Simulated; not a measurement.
# Ba3WO6: one candidate structure, part 2 of 4

Where does Ba3WO6 go from the start given, structure listed in a database for this formula (Fm-3m, No. 225)?

DFT PBE, scalar-relativistic, plane waves, PAW. Earlier steps stand in the parts before.

## 3. Rough relaxation on the coarse mesh

The input, input.yaml:

```yaml
crystal:
  lattice:
    - [0.0, 4.543726, 4.543726]
    - [4.543726, 0.0, 4.543726]
    - [4.543726, 4.543726, 0.0]
  atoms:
    - { symbol: Ba, position: [0.75, 0.75, 0.75] }
    - { symbol: Ba, position: [0.5, 0.5, 0.5] }
    - { symbol: Ba, position: [0.25, 0.25, 0.25] }
    - { symbol: W, position: [0.0, 0.0, 0.0] }
    - { symbol: O, position: [0.785526, 0.214474, 0.785526] }
    - { symbol: O, position: [0.214474, 0.785526, 0.785526] }
    - { symbol: O, position: [0.785526, 0.214474, 0.214474] }
    - { symbol: O, position: [0.214474, 0.214474, 0.785526] }
    - { symbol: O, position: [0.214474, 0.785526, 0.214474] }
    - { symbol: O, position: [0.785526, 0.785526, 0.214474] }
basis:
  ecutwfc: 420
kpoints:
  mp_grid: { grid: [4, 4, 4] }
hamiltonian:
  xc: pbe
scf:
  occupations: { method: gaussian, width: 0.1 }
  lower_state_search: "off"
output:
  forces: true
  stress: true
  eigenvalues: true
relax:
  adjacent_minimum: "off"
  f_tol: 0.04
  max_steps: 70
  cell: { stress_tol: 0.4 }
```

Command:

```bash
> dft run input.yaml --threads 1 --pin off --max-ram 2560MiB --backend cpu --events-out ev --progress --plain --runs-dir out
```

The program printed:

```text
Warning: RAYON_NUM_THREADS=1 ignored (pool sized by the plan → 1); use --threads N
Engine: dft, aarch64-unknown-linux-gnu
Pseudopotentials: kind: paw
Pseudopotential: Ba, paw, valence charge 10, recommended cutoff 420 eV (normal), Ba.paw
Pseudopotential: W, paw, valence charge 14, recommended cutoff 420 eV (normal), W.paw
Pseudopotential: O, paw, valence charge 6, recommended cutoff 420 eV (normal), O.paw
Functional definition: PBE
  parameter kappa = 0.804
  parameter beta = 0.06672455060314922
  exchange = pbe_x(kappa = kappa, mu = beta*pi^2/3)
  correlation = pbe_c(beta = beta)
Crystal: 10 atoms, lattice volume = 187.614 Å³
Basis set: ecut = 420 eV, 3695 PW (Γ), exchange–correlation on 90×90×90 points (8 copies of the dense FFT grid, shifted against one another)
Bands: 50, of which v1, the nominal top of the filled ones, is band 40 counted from 1 (39 counted from 0)
Symmetry: 48 space group operations
Space group: Fm-3m (ITA 225), of the structure as read, at distance tolerance 5.7e-5 Å
k-points: 8 of 64
Non-local potential: Ba, projectors of the file, l = 0: 3, l = 1: 2, l = 2: 2, l = 3: 2
Non-local potential: W, projectors of the file, l = 0: 3, l = 1: 2, l = 2: 2, l = 3: 1
Non-local potential: O, projectors of the file, l = 0: 2, l = 1: 2, l = 2: 1
PAW form: soft (Blöchl's): semilocal exchange-correlation on the pseudo side does not see the compensation charge
PAW one-centre angular grid: Ba, 194 points (default); XC on 64 Gauss nodes
PAW one-centre angular grid: W, 590 points (default); XC on 64 Gauss nodes
PAW one-centre angular grid: O, 110 points (default); XC on 64 Gauss nodes
Initial density: superposition of atomic densities (neutral atoms: chi_scale 0, normalization atom), corrected by the library's trained network
Initial wavefunctions: pseudopotential atomic-orbital guess
Functional: x = pbe(κ = 0.804, μ = 0.2195149727645171), c = pbe(β = 0.06672455060314922)
SCF iter   1: F=—  HF=-31649.001010 eV  |F-HF|=—  |Δ(HF+E_count)|=         —  Δρ=1.49e-3  dr2=9.08e-3  ethr=1.77e-3  ⟨swp⟩=10.1  Hψ=1968  notcnv=0
preconditioner: auto → Resta (q_TF=auto, 2.367 Å⁻¹)  ε∞=4.5  [insulator: Δε(μ)=2.597 eV  Ē_g=11.703 eV  σ=0.100 eV  W_gap=1.00  n_scr=50 (ndim 8)  ℏωp=22.0 eV  f_vac=0.009  D(μ)=0.00/eV (n_scr^D=0)  ε∞_Penn≈4.5]
SCF iter   2: F=—  HF=-31649.001910 eV  |F-HF|=—  |Δ(HF+E_count)|=   9.00e-4  Δρ=6.55e-4  dr2=1.44e-3  ethr=1.13e-5  ⟨swp⟩=2.2  Hψ=755  notcnv=0
SCF iter   3: F=—  HF=-31649.002010 eV  |F-HF|=—  |Δ(HF+E_count)|=   1.01e-4  Δρ=2.73e-4  dr2=4.23e-4  ethr=1.80e-6  ⟨swp⟩=2.1  Hψ=662  notcnv=0
SCF iter   4: F=—  HF=-31649.001930 eV  |F-HF|=—  |Δ(HF+E_count)|=   8.01e-5  Δρ=8.46e-5  dr2=2.48e-5  ethr=5.29e-7  ⟨swp⟩=2.0  Hψ=618  notcnv=0
SCF iter   5: F=—  HF=-31649.002029 eV  |F-HF|=—  |Δ(HF+E_count)|=   9.87e-5  Δρ=1.95e-5  dr2=6.50e-7  ethr=3.10e-8  ⟨swp⟩=2.0  Hψ=685  notcnv=0
SCF iter   6: F=-31649.002030 eV  HF=-31649.002030 eV  |F-HF|=1.97e-8  |Δ(HF+E_count)|=   8.72e-7  Δρ=3.85e-6  dr2=2.92e-8  ethr=1.25e-10  ⟨swp⟩=11.8  Hψ=2134  notcnv=0
SCF 1 converged in 6 iterations: F = -31649.002030 eV  dr2 = 2.92e-8
relax step   1: F+E_penalty+E_count = -31649.00202962 eV  Δ(F+E_penalty+E_count) = +0.000e0 eV  max|allowed force component| = 1.471e-1 eV/Å  Δτ_max = 0.0000 Å  P = -4.627 GPa  Ω = 187.614 Å³  (6 SCF iters, dr2 threshold 1.00e-7 eV, accepted)
Crystal: 10 atoms, lattice volume = 161.493 Å³
Basis set: ecut = 420 eV, 3143 PW (Γ), exchange–correlation on 90×90×90 points (8 copies of the dense FFT grid, shifted against one another)
Initial density: handed on by an earlier stage of this run
Initial wavefunctions: those handed on with the density
iter 1 solved again at ethr=1.47e-3 eV; its pass at ethr=3.10e-3 eV (dr2=1.17e0 eV) is discarded
SCF iter   1: F=—  HF=-31648.873789 eV  |F-HF|=—  |Δ(HF+E_count)|=         —  Δρ=1.62e-2  dr2=1.18e0  ethr=1.47e-3  ⟨swp⟩=1.0  Hψ=2203  notcnv=0
preconditioner: auto → Resta (q_TF=auto, 2.427 Å⁻¹)  ε∞=4.8  [insulator: Δε(μ)=2.824 eV  Ē_g=12.241 eV  σ=0.100 eV  W_gap=1.00  n_scr=50 (ndim 8)  ℏωp=23.7 eV  f_vac=0.000  D(μ)=0.00/eV (n_scr^D=0)  ε∞_Penn≈4.8]
SCF iter   2: F=—  HF=-31648.631750 eV  |F-HF|=—  |Δ(HF+E_count)|=   2.42e-1  Δρ=7.33e-3  dr2=1.29e-1  ethr=1.47e-3  ⟨swp⟩=3.0  Hψ=675  notcnv=0
SCF iter   3: F=—  HF=-31648.601468 eV  |F-HF|=—  |Δ(HF+E_count)|=   3.03e-2  Δρ=4.06e-3  dr2=3.50e-2  ethr=1.61e-4  ⟨swp⟩=2.0  Hψ=777  notcnv=0  defer=26
SCF iter   4: F=—  HF=-31648.594054 eV  |F-HF|=—  |Δ(HF+E_count)|=   7.41e-3  Δρ=1.33e-3  dr2=4.39e-3  ethr=4.37e-5  ⟨swp⟩=2.0  Hψ=524  notcnv=0  defer=26
SCF iter   5: F=—  HF=-31648.593471 eV  |F-HF|=—  |Δ(HF+E_count)|=   5.83e-4  Δρ=4.00e-4  dr2=2.49e-4  ethr=5.48e-6  ⟨swp⟩=2.0  Hψ=665  notcnv=0  defer=26
SCF iter   6: F=—  HF=-31648.593689 eV  |F-HF|=—  |Δ(HF+E_count)|=   2.18e-4  Δρ=7.91e-5  dr2=1.31e-5  ethr=3.11e-7  ⟨swp⟩=2.1  Hψ=671  notcnv=0  defer=29
SCF iter   7: F=—  HF=-31648.593694 eV  |F-HF|=—  |Δ(HF+E_count)|=   4.84e-6  Δρ=2.68e-5  dr2=1.57e-6  ethr=1.64e-8  ⟨swp⟩=2.8  Hψ=683  notcnv=0  defer=29
SCF iter   8: F=-31648.593694 eV  HF=-31648.593694 eV  |F-HF|=2.45e-8  |Δ(HF+E_count)|=   3.76e-8  Δρ=3.33e-6  dr2=1.79e-8  ethr=1.25e-9  ⟨swp⟩=12.5  Hψ=2178  notcnv=0
SCF 2 converged in 8 iterations: F = -31648.593694 eV  dr2 = 1.79e-8
relax step   2: F+E_penalty+E_count = -31648.59369415 eV  Δ(F+E_penalty+E_count) = +4.083e-1 eV  max|allowed force component| = 1.428e0 eV/Å  Δτ_max = 0.0879 Å  P = +9.043 GPa  Ω = 161.493 Å³  energy of the carried Pulay correction = +6.673e-2 eV  (8 SCF iters, dr2 threshold 1.00e-6 eV, rejected (line search))
Crystal: 10 atoms, lattice volume = 178.926 Å³
Basis set: ecut = 420 eV, 3479 PW (Γ), exchange–correlation on 90×90×90 points (8 copies of the dense FFT grid, shifted against one another)
iter 1 solved again at ethr=8.57e-4 eV; its pass at ethr=3.10e-3 eV (dr2=6.85e-1 eV) is discarded
SCF iter   1: F=—  HF=-31649.348748 eV  |F-HF|=—  |Δ(HF+E_count)|=         —  Δρ=1.16e-2  dr2=6.97e-1  ethr=8.57e-4  ⟨swp⟩=1.1  Hψ=1931  notcnv=0
preconditioner: auto → Resta (q_TF=auto, 2.386 Å⁻¹)  ε∞=4.6  [insulator: Δε(μ)=2.530 eV  Ē_g=11.816 eV  σ=0.100 eV  W_gap=1.00  n_scr=50 (ndim 8)  ℏωp=22.6 eV  f_vac=0.017  D(μ)=0.00/eV (n_scr^D=0)  ε∞_Penn≈4.6]
SCF iter   2: F=—  HF=-31649.211049 eV  |F-HF|=—  |Δ(HF+E_count)|=   1.38e-1  Δρ=5.37e-3  dr2=8.22e-2  ethr=8.57e-4  ⟨swp⟩=2.8  Hψ=653  notcnv=0
SCF iter   3: F=—  HF=-31649.192949 eV  |F-HF|=—  |Δ(HF+E_count)|=   1.81e-2  Δρ=3.33e-3  dr2=2.63e-2  ethr=1.03e-4  ⟨swp⟩=2.0  Hψ=678  notcnv=0  defer=3
SCF iter   4: F=—  HF=-31649.187388 eV  |F-HF|=—  |Δ(HF+E_count)|=   5.56e-3  Δρ=1.05e-3  dr2=3.48e-3  ethr=3.29e-5  ⟨swp⟩=2.0  Hψ=583  notcnv=0  defer=4
SCF iter   5: F=—  HF=-31649.186846 eV  |F-HF|=—  |Δ(HF+E_count)|=   5.42e-4  Δρ=3.40e-4  dr2=2.33e-4  ethr=4.35e-6  ⟨swp⟩=2.0  Hψ=634  notcnv=0  defer=4
SCF iter   6: F=—  HF=-31649.186917 eV  |F-HF|=—  |Δ(HF+E_count)|=   7.10e-5  Δρ=5.63e-5  dr2=7.04e-6  ethr=2.92e-7  ⟨swp⟩=2.1  Hψ=690  notcnv=0  defer=4
SCF iter   7: F=—  HF=-31649.187010 eV  |F-HF|=—  |Δ(HF+E_count)|=   9.29e-5  Δρ=1.41e-5  dr2=3.12e-7  ethr=8.80e-9  ⟨swp⟩=2.0  Hψ=669  notcnv=0  defer=4
SCF iter   8: F=—  HF=-31649.187010 eV  |F-HF|=—  |Δ(HF+E_count)|=   3.92e-7  Δρ=2.82e-6  dr2=1.09e-8  ethr=3.90e-10  ⟨swp⟩=2.0  Hψ=683  notcnv=0  defer=6
SCF iter   9: F=-31649.187010 eV  HF=-31649.187010 eV  |F-HF|=4.80e-10  |Δ(HF+E_count)|=   2.31e-8  Δρ=3.84e-7  dr2=2.52e-10  ethr=8.00e-12  ⟨swp⟩=11.6  Hψ=2028  notcnv=0
SCF 3 converged in 9 iterations: F = -31649.187010 eV  dr2 = 2.52e-10
relax step   3: F+E_penalty+E_count = -31649.18700996 eV  Δ(F+E_penalty+E_count) = -1.850e-1 eV  max|allowed force component| = 1.155e-1 eV/Å  Δτ_max = 0.0182 Å  P = -0.713 GPa  Ω = 178.926 Å³  energy of the carried Pulay correction = +2.114e-2 eV  (9 SCF iters, accepted)
Crystal: 10 atoms, lattice volume = 177.002 Å³
iter 1 solved again at ethr=8.48e-6 eV; its pass at ethr=3.10e-3 eV (dr2=6.79e-3 eV) is discarded
SCF iter   1: F=—  HF=-31649.199414 eV  |F-HF|=—  |Δ(HF+E_count)|=         —  Δρ=1.19e-3  dr2=7.26e-3  ethr=8.48e-6  ⟨swp⟩=2.8  Hψ=1782  notcnv=0
preconditioner: auto → Resta (q_TF=auto, 2.390 Å⁻¹)  ε∞=4.6  [insulator: Δε(μ)=2.710 eV  Ē_g=11.891 eV  σ=0.100 eV  W_gap=1.00  n_scr=50 (ndim 8)  ℏωp=22.7 eV  f_vac=0.007  D(μ)=0.00/eV (n_scr^D=0)  ε∞_Penn≈4.6]
SCF iter   2: F=—  HF=-31649.197951 eV  |F-HF|=—  |Δ(HF+E_count)|=   1.46e-3  Δρ=5.24e-4  dr2=7.83e-4  ethr=8.48e-6  ⟨swp⟩=2.0  Hψ=458  notcnv=0
SCF iter   3: F=—  HF=-31649.197855 eV  |F-HF|=—  |Δ(HF+E_count)|=   9.57e-5  Δρ=3.22e-4  dr2=2.38e-4  ethr=9.78e-7  ⟨swp⟩=2.0  Hψ=672  notcnv=0
SCF iter   4: F=—  HF=-31649.197806 eV  |F-HF|=—  |Δ(HF+E_count)|=   4.89e-5  Δρ=1.09e-4  dr2=3.47e-5  ethr=2.97e-7  ⟨swp⟩=2.0  Hψ=560  notcnv=0
SCF iter   5: F=—  HF=-31649.197800 eV  |F-HF|=—  |Δ(HF+E_count)|=   5.52e-6  Δρ=3.45e-5  dr2=2.26e-6  ethr=4.34e-8  ⟨swp⟩=2.0  Hψ=692  notcnv=0
SCF iter   6: F=-31649.197801 eV  HF=-31649.197801 eV  |F-HF|=4.66e-8  |Δ(HF+E_count)|=   7.34e-7  Δρ=5.73e-6  dr2=6.12e-8  ethr=1.25e-9  ⟨swp⟩=8.6  Hψ=1936  notcnv=0
SCF 4 converged in 6 iterations: F = -31649.197801 eV  dr2 = 6.12e-8
relax step   4: F+E_penalty+E_count = -31649.19780127 eV  Δ(F+E_penalty+E_count) = -1.079e-2 eV  max|allowed force component| = 1.874e-2 eV/Å  Δτ_max = 0.0073 Å  P = +0.078 GPa  Ω = 177.002 Å³  energy of the carried Pulay correction = +2.595e-2 eV  (6 SCF iters, dr2 threshold 1.00e-6 eV, accepted)
Initial wavefunctions: pseudopotential atomic-orbital guess (no wavefunctions were taken with the density)
iter 1 solved again at ethr=8.74e-7 eV; its pass at ethr=3.10e-3 eV (dr2=6.99e-4 eV) is discarded
SCF iter   1: F=—  HF=-31649.178710 eV  |F-HF|=—  |Δ(HF+E_count)|=         —  Δρ=3.29e-4  dr2=2.79e-5  ethr=8.74e-7  ⟨swp⟩=3.0  Hψ=2886  notcnv=0
preconditioner: auto → Resta (q_TF=auto, 2.390 Å⁻¹)  ε∞=4.6  [insulator: Δε(μ)=2.695 eV  Ē_g=11.887 eV  σ=0.100 eV  W_gap=1.00  n_scr=50 (ndim 8)  ℏωp=22.7 eV  f_vac=0.007  D(μ)=0.00/eV (n_scr^D=0)  ε∞_Penn≈4.6]
SCF iter   2: F=—  HF=-31649.178717 eV  |F-HF|=—  |Δ(HF+E_count)|=   7.41e-6  Δρ=1.60e-4  dr2=1.00e-5  ethr=3.49e-8  ⟨swp⟩=2.1  Hψ=721  notcnv=0
SCF iter   3: F=—  HF=-31649.178722 eV  |F-HF|=—  |Δ(HF+E_count)|=   5.21e-6  Δρ=7.26e-5  dr2=1.53e-6  ethr=1.25e-8  ⟨swp⟩=2.0  Hψ=569  notcnv=0
SCF iter   4: F=—  HF=-31649.178860 eV  |F-HF|=—  |Δ(HF+E_count)|=   1.38e-4  Δρ=6.17e-6  dr2=4.67e-8  ethr=1.92e-9  ⟨swp⟩=2.0  Hψ=699  notcnv=0
SCF iter   5: F=-31649.178860 eV  HF=-31649.178860 eV  |F-HF|=1.34e-9  |Δ(HF+E_count)|=   1.60e-8  Δρ=1.46e-6  dr2=2.68e-9  ethr=8.00e-12  ⟨swp⟩=8.5  Hψ=1936  notcnv=0
SCF 5 converged in 5 iterations: F = -31649.178860 eV  dr2 = 2.68e-9
relax step   5: F+E_penalty+E_count = -31649.17885989 eV  Δ(F+E_penalty+E_count) = +1.894e-2 eV  max|allowed force component| = 1.856e-2 eV/Å  Δτ_max = 0.0000 Å  P = -0.125 GPa  Ω = 177.002 Å³  stress off target by 1.25e-1 GPa  SCF on the basis re-selected at this cell (its energy is not comparable with the rows above)  (5 SCF iters)
basis re-selected at this cell: Δ(F+E_penalty+E_count) = +1.894e-2 eV, ΔP = -0.203 GPa vs the last step (what re-selecting the basis moved, of the pressure what is left beyond the Pulay correction that the steps carried, after the strain that the cell walked since its last selection, with what the two solves' SCF thresholds leave and, on support functions, any second-order correction that the steps lacked; it is no measure of the basis error at this ecutwfc). This SCF's stress stands 1.25e-1 GPa from its target on what of the cell is left free (relax.cell.stress_tol is 4.00e-1 GPa) and its largest allowed force component is 1.86e-2 eV/Å (relax.f_tol is 4.00e-2 eV/Å): within both
SCF converged after 5 iterations
Free energy (F): -31649.178860 eV
Harris-Foulkes:  -31649.178860 eV  (|F-HF|=1.34e-9)
Internal energy: -31649.178860 eV  (E = F + TS)
E sigma→0 (E₀):  -31649.178860 eV
Fermi energy:    9.668137 eV
--- Per-component energies (eV) ---
  E_band       = -321.602046
  E_kinetic    = 2004.026371
  E_local      = -4640.252538  (includes V_loc(G=0)·N_el)
  E_nonlocal   = 454.627864
  E_hartree    = 1758.851750
  E_xc         = -1217.816626
  E_vxc        = -1215.278342  (∫ρ·V_xc dr)
  E_paw        = -25185.146550  (= ΣΔE_a)
  E_vpaw       = -442.443138  (= ΣTr[D̂ρ^β])
  E_aug_tail   = 0.014453  (compensation charges beyond the density's cutoff)
  E_ewald      = -4823.483584
  E_smearing   = -0.000000  (= −TS)
  E_closure    = 0.000000  (closes the sum)
  Σ components = -31649.178860   (vs F -31649.178860, Δ=0.00e0)
--- Forces (eV/Å), atoms counted from 1 ---
  atom   1  Ba     0.00000000     0.00000000    -0.00000000
  atom   2  Ba     0.00000000    -0.00000000    -0.00000000
  atom   3  Ba    -0.00000000     0.00000000    -0.00000000
  atom   4  W      0.00000000    -0.00000000     0.00000000
  atom   5  O     -0.00000000     0.01855871     0.00000000
  atom   6  O      0.01855871    -0.00000000    -0.00000000
  atom   7  O     -0.01855871     0.00000000     0.00000000
  atom   8  O      0.00000000     0.00000000    -0.01855871
  atom   9  O     -0.00000000    -0.01855871    -0.00000000
  atom  10  O     -0.00000000    -0.00000000     0.01855871
  max |Σ_I F_I| component: 1.41e-17 eV/Å
--- Stress (GPa, compression-positive) ---
       -0.125403      -0.000000      -0.000000
       -0.000000      -0.125403      -0.000000
       -0.000000      -0.000000      -0.125403
  P = ⅓ Tr σ = -0.1254 GPa (-1.254 kbar)
--- Band table (eV; the first three rows and the last of 8) ---
  k-point 0: bands = ["-65.7770", "-29.9961", "-29.9961", "-29.9961", "-18.1289", "-18.0737", "-15.8598", "-8.3441", "-7.9006", "-7.9006", "-7.4740", "-7.4740", "-7.4740", "-3.4279", "-3.4279", "-3.4279", "-3.2485", "-3.2485", "-3.2485", "-1.0939", "-1.0939", "-1.0939", "4.2669", "4.2669", "4.8215", "4.8215", "4.8215", "4.8570", "6.9203", "6.9203", "6.9203", "7.3695", "7.3695", "7.3695", "8.0621", "8.0621", "8.0621", "8.3205", "8.3205", "8.3205", "11.4290", "11.4290", "11.4290", "12.3062", "12.3062", "12.7679", "13.6694", "13.6694", "13.6694", "14.3654"]
  k-point 1: bands = ["-65.7770", "-29.9961", "-29.9961", "-29.9961", "-18.1186", "-18.0801", "-15.8626", "-8.4796", "-7.9764", "-7.9764", "-7.3924", "-7.3924", "-7.3615", "-3.3753", "-3.3753", "-3.3022", "-3.2463", "-3.2463", "-3.1643", "-1.2510", "-1.1928", "-1.1928", "4.6574", "4.6574", "4.6792", "4.8095", "4.8095", "5.2308", "6.4996", "6.7388", "6.7388", "7.1100", "7.1100", "7.4475", "7.6550", "7.7117", "7.7117", "8.1882", "8.1882", "8.2237", "11.6239", "11.6862", "11.6862", "12.8772", "12.8772", "13.4146", "13.7482", "13.8772", "13.8772", "14.3899"]
  k-point 2: bands = ["-65.7770", "-29.9961", "-29.9961", "-29.9961", "-18.0978", "-18.0971", "-15.8653", "-8.5951", "-8.0352", "-8.0352", "-7.3278", "-7.3278", "-7.2638", "-3.3177", "-3.3177", "-3.2465", "-3.2465", "-3.1363", "-3.1320", "-1.3865", "-1.2900", "-1.2900", "4.5903", "4.7838", "4.7838", "5.2738", "5.2738", "5.8053", "5.9242", "6.2953", "6.2953", "6.8739", "6.8739", "7.1781", "7.4431", "7.4431", "7.5510", "8.0587", "8.0587", "8.1012", "11.9279", "11.9279", "11.9515", "13.7553", "13.7553", "13.8829", "14.0408", "14.0408", "14.0923", "14.1504"]
  k-point 7: bands = ["-65.7770", "-29.9961", "-29.9961", "-29.9961", "-18.0961", "-18.0961", "-15.8687", "-8.5594", "-7.9748", "-7.8573", "-7.5096", "-7.5096", "-7.3372", "-3.2386", "-3.2167", "-3.2167", "-3.2161", "-3.1444", "-3.1356", "-1.3114", "-1.1349", "-1.1349", "4.3805", "4.4899", "4.5642", "4.5642", "4.8015", "5.4888", "6.1841", "6.3687", "6.3687", "7.0546", "7.0546", "7.3253", "7.4178", "7.5379", "7.9125", "7.9125", "8.2105", "8.2105", "11.7079", "11.7079", "12.3794", "14.0428", "14.1123", "14.1123", "14.1165", "14.2377", "14.4481", "14.4481"]
--- Relaxed structure (4 steps of the walk, 3 accepted, 1 SCFs on fresh bases) ---
  F+E_penalty+E_count = -31649.17885989 eV   max|allowed force component| = 1.856e-2 eV/Å   (the final SCF, on the basis selected at the relaxed cell)
  cell:  # Å, volume = 177.0020 Å³
    - [-2.1382117680737565e-50, 4.45638492979561, 4.45638492979561]
    - [4.45638492979561, -4.203681927138861e-34, 4.45638492979561]
    - [4.45638492979561, 4.45638492979561, -1.6559959106910668e-34]
  atoms:
    - { symbol: Ba, position: [0.7500000000000002, 0.7500000000000002, 0.7500000000000002] }
    - { symbol: Ba, position: [0.5, 0.5, 0.5] }
    - { symbol: Ba, position: [0.25, 0.25, 0.25] }
    - { symbol: W, position: [-9.544608741684613e-21, -9.544608741684887e-21, 9.544608741684548e-21] }
    - { symbol: O, position: [0.7827214851753163, 0.21727851482468374, 0.7827214851753164] }
    - { symbol: O, position: [0.21727851482468374, 0.7827214851753163, 0.7827214851753164] }
    - { symbol: O, position: [0.7827214851753161, 0.21727851482468385, 0.21727851482468385] }
    - { symbol: O, position: [0.21727851482468388, 0.21727851482468388, 0.7827214851753161] }
    - { symbol: O, position: [0.21727851482468385, 0.7827214851753161, 0.21727851482468385] }
    - { symbol: O, position: [0.7827214851753163, 0.7827214851753163, 0.21727851482468374] }
```

Wall time 30 s (1 thread of Arm Neoverse V1, shared host); peak memory 0.47 GiB.

Step by step:

| step | energy from step 1 (eV/cell) | largest force component (eV/Å) | pressure (GPa) | volume (Å³) |
| --- | --- | --- | --- | --- |
| 1 | 0.0000 | 0.1471 | -4.63 | 187.61 |
| 2 | 0.4083 | 1.4280 | 9.04 | 161.49 |
| 3 | -0.1850 | 0.1155 | -0.71 | 178.93 |
| 4 | -0.1958 | 0.0187 | 0.08 | 177.00 |
| 5 | -0.1768 | 0.0186 | -0.13 | 177.00 |

Step 1 is the start. Step 5 repeats the geometry before it on a plane-wave basis chosen anew for that cell, so its energy need not be comparable with the rows above. Step 2 was tried and not accepted.

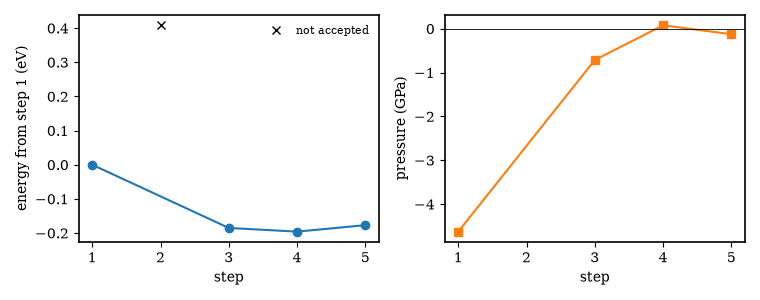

Energy and pressure along the relaxation.

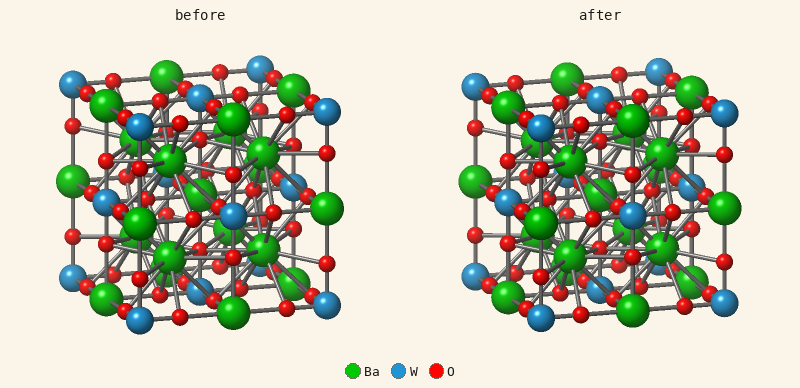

Before and after, at one scale.

Lengths and angles in the start's conventional setting:

|  | before | after | change |
| --- | --- | --- | --- |
| a (Å) | 9.087 | 8.913 | -1.9 % |
| b (Å) | 9.087 | 8.913 | -1.9 % |
| c (Å) | 9.087 | 8.913 | -1.9 % |
| volume (Å³/atom) | 18.76 | 17.70 | -5.7 % |
| shortest distance (Å) | 1.949 | 1.937 | -0.6 % |
| space group (0.01 Å) | Fm-3m | Fm-3m | same |

Forces and stress were held to the start's 48 operations: a distortion of lower symmetry was not tested.

(Part 2 of 4 ends here.)
